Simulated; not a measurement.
**Glassy 67SiO2-33BaO (mol %) (131 atoms): where an added charge goes**

Aim: add and remove one electron in glassy 67SiO2-33BaO (mol %) (131 atoms), with atoms held and relaxed, and read trapping energy and localisation.

Main program and level: unnamed code; Kohn-Sham DFT, RPBE, PAW (set soft_2), plane waves.

### 1. Set-up

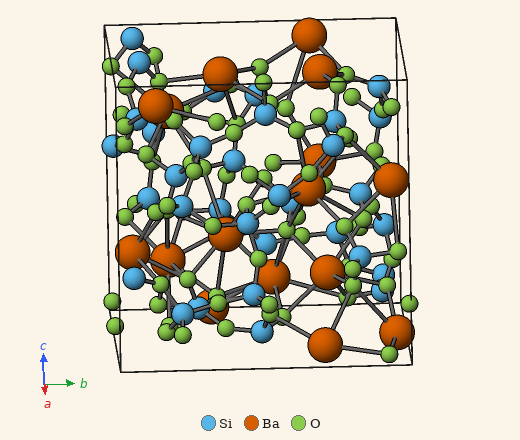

The cell as given, slightly off an axis (silicon blue, barium orange, oxygen green). Bonds to atoms that aren't drawn are left out.

The cell holds 131 atoms: 33 Si, 16 Ba and 82 O. Cell: a = 12.713 Å, b = 12.713 Å, c = 12.713 Å, α = 90.0°, β = 90.0°, γ = 90.0°. 131 atoms (33 Si, 16 Ba, 82 O) placed at random at 3.48 g/cm³, melted at 4000 K for 10 ps at fixed volume with the Morse and Coulomb pair potential with partial charges (Pedone, Malavasi, Menziani, Cormack and Segre, J. Phys. Chem. B 110, 11780 (2006)). Quenched from 4000 K to 300 K at 50 K/ps and fixed volume, held 10 ps at zero pressure, then minimised at fixed cell.

What the set-up can't give: The quench rate of 50 K/ps is orders of magnitude faster than experiment, which tends to freeze in extra defects. The network of bonds at the start is that of the classical potential that made the cell, and needn't be the one that DFT or experiment would give. The Brillouin zone is sampled at Γ only, in a cell whose shortest periodic width is 13 Å. The levels lack spin–orbit coupling, which is large for the heavy elements here.

### 2. Single point at the start

A single point comes first, to see the forces before anything moves.

input.yaml reads:

```yaml
crystal:
  lattice:
    - [12.71338, 0.0, 0.0]
    - [0.0, 12.71338, 0.0]
    - [0.0, 0.0, 12.71338]
  atoms:
    - { symbol: Si, position: [0.67203, 0.29873, 0.71087] }
    - { symbol: Si, position: [0.19271, 0.08804, 0.99375] }
    - { symbol: Si, position: [0.4733, 0.22008, 0.56967] }
    - { symbol: Si, position: [0.85672, 0.83238, 0.35186] }
    - { symbol: Si, position: [0.48032, 0.10079, 0.97141] }
    - { symbol: Si, position: [0.78712, 0.45154, 0.46458] }
    - { symbol: Si, position: [0.45631, 0.85217, 0.48543] }
    - { symbol: Si, position: [0.0203, 0.9409, 0.10388] }
    - { symbol: Si, position: [0.66278, 0.52421, 0.81867] }
    - { symbol: Si, position: [0.01571, 0.37406, 0.76419] }
    - { symbol: Si, position: [0.22397, 0.50856, 0.79119] }
    - { symbol: Si, position: [0.65709, 0.08279, 0.81192] }
    - { symbol: Si, position: [0.47495, 0.00651, 0.67938] }
    - { symbol: Si, position: [0.85571, 0.22145, 0.16692] }
    - { symbol: Si, position: [0.96245, 0.55623, 0.59784] }
    - { symbol: Si, position: [0.72014, 0.75892, 0.80053] }
    - { symbol: Si, position: [0.09593, 0.93666, 0.67581] }
    - { symbol: Si, position: [0.08406, 0.53689, 0.23842] }
    - { symbol: Si, position: [0.93157, 0.05404, 0.31371] }
    - { symbol: Si, position: [0.56586, 0.28558, 0.12373] }
    - { symbol: Si, position: [0.8407, 0.46664, 0.22569] }
    - { symbol: Si, position: [0.40528, 0.61793, 0.44832] }
    - { symbol: Si, position: [0.14206, 0.13476, 0.4202] }
    - { symbol: Si, position: [0.43101, 0.92213, 0.13891] }
    - { symbol: Si, position: [0.81932, 0.22577, 0.53727] }
    - { symbol: Si, position: [0.96111, 0.74389, 0.76845] }
    - { symbol: Si, position: [0.20258, 0.37819, 0.38775] }
    - { symbol: Si, position: [0.08488, 0.78306, 0.27191] }
    - { symbol: Si, position: [0.29508, 0.928, 0.82572] }
    - { symbol: Si, position: [0.66792, 0.49857, 0.05742] }
    - { symbol: Si, position: [0.32174, 0.42447, 0.58325] }
    - { symbol: Si, position: [0.03615, 0.16102, 0.62894] }
    [... 93 atom lines left out ...]
    - { symbol: O, position: [0.35403, 0.89076, 0.41953] }
    - { symbol: O, position: [0.67086, 0.45301, 0.50325] }
    - { symbol: O, position: [0.97064, 0.21601, 0.11862] }
    - { symbol: O, position: [0.407, 0.96538, 0.77652] }
    - { symbol: O, position: [0.12968, 0.16454, 0.91622] }
    - { symbol: O, position: [0.65848, 0.21075, 0.80345] }
kpoints:
  mp_grid: { grid: [1, 1, 1] }
hamiltonian:
  xc: rpbe
scf:
  occupations: { method: fermi_dirac, width: 0.05 }
output:
  forces: true
```

On the command line:

```bash
dft run input.yaml --threads 4 --pin off --max-ram 15872MiB --backend cpu --events-out ev --progress --plain --runs-dir out
```

Numbers of over 12 decimals in the logs are rounded to 6 here.

The log of the run:

```text
[...]
Pseudopotentials: kind: paw
Pseudopotential: Si, paw, valence charge 4, recommended cutoff 420 eV (normal), Si.paw
Pseudopotential: Ba, paw, valence charge 10, recommended cutoff 420 eV (normal), Ba.paw
Pseudopotential: O, paw, valence charge 6, recommended cutoff 420 eV (normal), O.paw
[...]
Crystal: 131 atoms, lattice volume = 2054.864 Å³
Basis set: ecut = 420 eV, 40243 PW (Γ), exchange–correlation on 180×180×180 points (8 copies of the dense FFT grid, shifted against one another)
Bands: 523, of which v1, the nominal top of the filled ones, is band 392 counted from 1 (391 counted from 0)
Symmetry: 1 space group operations
Space group: P1 (ITA 1), of the structure as read, at distance tolerance 1.3e-4 Å
k-points: 1
[...]
Initial density: superposition of atomic densities (neutral atoms: chi_scale 0, normalization atom), corrected by the library's trained network
Initial wavefunctions: pseudopotential atomic-orbital guess
[...]
SCF iter   1: F=—  HF=-163260.999052 eV  |F-HF|=—  |Δ(HF+E_count)|=         —  Δρ=4.18e-3  dr2=4.58e-1  ethr=1.77e-3  ⟨swp⟩=6.0  Hψ=2468  notcnv=0  defer=102
preconditioner: auto → Resta (q_TF=auto, 2.324 Å⁻¹)  ε∞=3.3  [insulator: Δε(μ)=3.243 eV  Ē_g=14.677 eV  σ=0.050 eV  W_gap=1.00  n_scr=460 (ndim 8)  ℏωp=22.5 eV  f_vac=0.114  D(μ)=0.00/eV (n_scr^D=0)  ε∞_Penn≈3.3]
SCF iter   2: F=—  HF=-163260.941070 eV  |F-HF|=—  |Δ(HF+E_count)|=   5.80e-2  Δρ=2.20e-3  dr2=7.38e-2  ethr=5.85e-5  ⟨swp⟩=2.0  Hψ=933  notcnv=0  defer=124
SCF iter   3: F=—  HF=-163260.942062 eV  |F-HF|=—  |Δ(HF+E_count)|=   9.92e-4  Δρ=9.01e-4  dr2=2.41e-2  ethr=9.42e-6  ⟨swp⟩=2.0  Hψ=723  notcnv=0  defer=55
automatic band count: iteration 3 solves 454 bands in place of 523: the levels show a gap, and the empty bands left out lie too high to hold charge; the band table lists the bands solved (type scf.n_extra_bands for more)
SCF iter   4: F=—  HF=-163260.942717 eV  |F-HF|=—  |Δ(HF+E_count)|=   6.55e-4  Δρ=2.82e-4  dr2=1.74e-3  ethr=3.08e-6  ⟨swp⟩=2.0  Hψ=712  notcnv=0  defer=55
SCF iter   5: F=—  HF=-163260.943112 eV  |F-HF|=—  |Δ(HF+E_count)|=   3.95e-4  Δρ=1.39e-4  dr2=3.92e-4  ethr=2.22e-7  ⟨swp⟩=2.0  Hψ=759  notcnv=0  defer=55
[...]
SCF iter   9: F=—  HF=-163260.944159 eV  |F-HF|=—  |Δ(HF+E_count)|=   1.39e-6  Δρ=3.46e-6  dr2=2.05e-7  ethr=9.22e-11  ⟨swp⟩=2.0  Hψ=759  notcnv=0  defer=55
SCF iter  10: F=-163260.944159 eV  HF=-163260.944159 eV  |F-HF|=1.94e-8  |Δ(HF+E_count)|=   6.73e-8  Δρ=9.05e-7  dr2=1.71e-8  ethr=1.28e-11  ⟨swp⟩=4.0  Hψ=1477  notcnv=0
SCF 1 converged in 10 iterations: F = -163260.944159 eV  dr2 = 1.71e-8
[...]
SCF converged after 10 iterations
Free energy (F): -163260.944159 eV
Harris-Foulkes:  -163260.944159 eV  (|F-HF|=1.94e-8)
Internal energy: -163260.944159 eV  (E = F + TS)
E sigma→0 (E₀):  -163260.944159 eV
Fermi energy:    7.177523 eV
--- Per-component energies (eV) ---
[...]
Σ components = -163260.944159   (vs F -163260.944159, Δ=0.00e0)
--- Forces (eV/Å), atoms counted from 1 ---
  atom   1  Si    -0.54554007    -1.76182336    -0.89713880
  atom   2  Si    -0.36282775    -0.38874681    -0.28479756
  atom   3  Si     0.79922482     0.23791064     1.05817234
  atom   4  Si     0.58604668     0.51602733    -1.56890009
[...]
atom 131  O     -0.10264252     1.01040785     1.05011292
  max |Σ_I F_I| component: 3.81e-5 eV/Å
```

Wall time 26 s (4 threads of Arm Neoverse V2, shared host); peak memory 3 GiB; 1.7 min of CPU time.

The r.m.s. force at the start is 1.0 eV/Å.

### 3. Relaxation

With the cell held, the atoms are moved downhill towards a nearby minimum.

input.yaml reads:

```yaml
crystal:
  lattice:
    - [12.71338, 0.0, 0.0]
    - [0.0, 12.71338, 0.0]
    - [0.0, 0.0, 12.71338]
  atoms:
    [... the 131 atom lines of step 2 ...]
kpoints:
  mp_grid: { grid: [1, 1, 1] }
hamiltonian:
  xc: rpbe
scf:
  occupations: { method: fermi_dirac, width: 0.05 }
output:
  forces: true
relax:
  f_tol: 0.05
  max_steps: 120
```

The log of the run:

```text
[...]
Crystal: 131 atoms, lattice volume = 2054.864 Å³
Basis set: ecut = 420 eV, 40243 PW (Γ), exchange–correlation on 180×180×180 points (8 copies of the dense FFT grid, shifted against one another)
Bands: 523, of which v1, the nominal top of the filled ones, is band 392 counted from 1 (391 counted from 0)
Symmetry: 1 space group operations
[...]
k-points: 1
[...]
SCF iter   1: F=—  HF=-163260.999050 eV  |F-HF|=—  |Δ(HF+E_count)|=         —  Δρ=4.18e-3  dr2=4.58e-1  ethr=1.77e-3  ⟨swp⟩=6.0  Hψ=2468  notcnv=0  defer=102
[...]
SCF iter   7: F=-163260.944153 eV  HF=-163260.944155 eV  |F-HF|=2.36e-6  |Δ(HF+E_count)|=   3.65e-5  Δρ=2.42e-5  dr2=9.97e-6  ethr=4.13e-9  ⟨swp⟩=4.0  Hψ=1482  notcnv=0
SCF 1 converged in 7 iterations: F = -163260.944153 eV  dr2 = 9.97e-6
[...]
relax step   1: F+E_penalty+E_count = -163260.94415307 eV  Δ(F+E_penalty+E_count) = +0.000e0 eV  max|allowed force component| = 3.293e0 eV/Å  Δτ_max = 0.0000 Å  (7 SCF iters, dr2 threshold 6.25e-5 eV, accepted)
[...]
relax step   2: F+E_penalty+E_count = -163265.85238667 eV  Δ(F+E_penalty+E_count) = -4.908e0 eV  max|allowed force component| = 1.566e0 eV/Å  Δτ_max = 0.1962 Å  (6 SCF iters, dr2 threshold 1.00e-4 eV, accepted)
[...]
relax step   3: F+E_penalty+E_count = -163268.11383930 eV  Δ(F+E_penalty+E_count) = -2.261e0 eV  max|allowed force component| = 1.035e0 eV/Å  Δτ_max = 0.1945 Å  (8 SCF iters, dr2 threshold 1.00e-4 eV, accepted)
relax step   4: F+E_penalty+E_count = -163269.05046976 eV  Δ(F+E_penalty+E_count) = -9.366e-1 eV  max|allowed force component| = 4.591e-1 eV/Å  Δτ_max = 0.2000 Å  (7 SCF iters, dr2 threshold 1.00e-4 eV, accepted)
relax step   5: F+E_penalty+E_count = -163269.48204679 eV  Δ(F+E_penalty+E_count) = -4.316e-1 eV  max|allowed force component| = 3.032e-1 eV/Å  Δτ_max = 0.2000 Å  (7 SCF iters, dr2 threshold 4.15e-5 eV, accepted)
relax step   6: F+E_penalty+E_count = -163269.66953897 eV  Δ(F+E_penalty+E_count) = -1.875e-1 eV  max|allowed force component| = 2.523e-1 eV/Å  Δτ_max = 0.2000 Å  (7 SCF iters, dr2 threshold 1.81e-5 eV, accepted)
relax step   7: F+E_penalty+E_count = -163269.70820309 eV  Δ(F+E_penalty+E_count) = -3.866e-2 eV  max|allowed force component| = 2.862e-1 eV/Å  Δτ_max = 0.2000 Å  (7 SCF iters, dr2 threshold 2.78e-5 eV, accepted)
relax step   8: F+E_penalty+E_count = -163269.75214675 eV  Δ(F+E_penalty+E_count) = -4.394e-2 eV  max|allowed force component| = 1.058e-1 eV/Å  Δτ_max = 0.1506 Å  (6 SCF iters, dr2 threshold 5.67e-5 eV, accepted)
relax step   9: F+E_penalty+E_count = -163269.68316256 eV  Δ(F+E_penalty+E_count) = +6.898e-2 eV  max|allowed force component| = 4.242e-1 eV/Å  Δτ_max = 0.1930 Å  (10 SCF iters, rejected (line search))
relax step  10: F+E_penalty+E_count = -163269.76750065 eV  Δ(F+E_penalty+E_count) = -1.535e-2 eV  max|allowed force component| = 2.185e-1 eV/Å  Δτ_max = 0.0881 Å  (10 SCF iters, accepted)
relax step  11: F+E_penalty+E_count = -163269.77013563 eV  Δ(F+E_penalty+E_count) = -2.635e-3 eV  max|allowed force component| = 1.161e-1 eV/Å  Δτ_max = 0.1000 Å  (7 SCF iters, dr2 threshold 6.53e-6 eV, accepted)
relax step  12: F+E_penalty+E_count = -163269.77898087 eV  Δ(F+E_penalty+E_count) = -8.845e-3 eV  max|allowed force component| = 3.315e-2 eV/Å  Δτ_max = 0.0835 Å  (7 SCF iters, dr2 threshold 3.81e-6 eV, accepted)
[...]
relax step  13: F+E_penalty+E_count = -163269.77898133 eV  Δ(F+E_penalty+E_count) = -4.571e-7 eV  max|allowed force component| = 3.314e-2 eV/Å  Δτ_max = 0.0000 Å  (4 SCF iters, accepted)
SCF converged after 4 iterations
Free energy (F): -163269.778981 eV
[...]
Internal energy: -163269.778981 eV  (E = F + TS)
E sigma→0 (E₀):  -163269.778981 eV
Fermi energy:    7.022208 eV
[...]
--- Forces (eV/Å), atoms counted from 1 ---
  atom   1  Si     0.00445880    -0.03148111     0.01391437
  atom   2  Si    -0.01211538    -0.00368308     0.00090265
  atom   3  Si     0.00466953    -0.00153255     0.00539270
  atom   4  Si     0.00160468     0.01742431    -0.01418537
  atom   5  Si    -0.00907814    -0.01531722    -0.00973362
  atom   6  Si    -0.00542540    -0.00293981    -0.00901790
  atom   7  Si    -0.00167521     0.02096891    -0.00880979
  atom   8  Si     0.01428381     0.00812851    -0.01038584
  atom   9  Si     0.00610390    -0.00767723     0.00591551
  atom  10  Si     0.00996975    -0.01524038     0.00333558
  atom  11  Si    -0.00108141     0.00199741    -0.00067172
  atom  12  Si     0.00378646    -0.02673632     0.02229863
  atom  13  Si     0.01326465    -0.00383589     0.01350285
  atom  14  Si     0.01147029     0.01029895     0.00250642
[...]
atom 130  O     -0.00542831    -0.00780682    -0.00204909
  atom 131  O      0.00463738     0.02535033    -0.01905316
  max |Σ_I F_I| component: 1.66e-5 eV/Å
--- Relaxed structure (13 steps of the walk, 12 accepted, 0 SCFs on fresh bases) ---
  F+E_penalty+E_count = -163269.77898133 eV   max|allowed force component| = 3.314e-2 eV/Å
  atoms:
    - { symbol: Si, position: [0.665329, 0.301048, 0.719629] }
    - { symbol: Si, position: [0.178674, 0.080975, 0.990213] }
    - { symbol: Si, position: [0.474942, 0.219085, 0.571485] }
    - { symbol: Si, position: [0.845874, 0.835541, 0.344558] }
[...]
- { symbol: O, position: [0.644164, 0.214752, 0.814068] }
```

Run time: 4.4 min. Hardware: 4 threads; peak memory 3 GiB.

The relaxation converged after 13 steps, 8.83 eV below its start, with a largest force component of 0.033 eV/Å.

[end of part 1 of 4]

[Logs are printed without paths, hosts, clocks, repeated set-up lines and the standing remarks that a program may print on its own settings, such as how far it seeks lower states.]

[Hosts, paths, dates, database ids (printed as entryN), source tags and the programs' standing remarks are cut or masked in the printed files.]
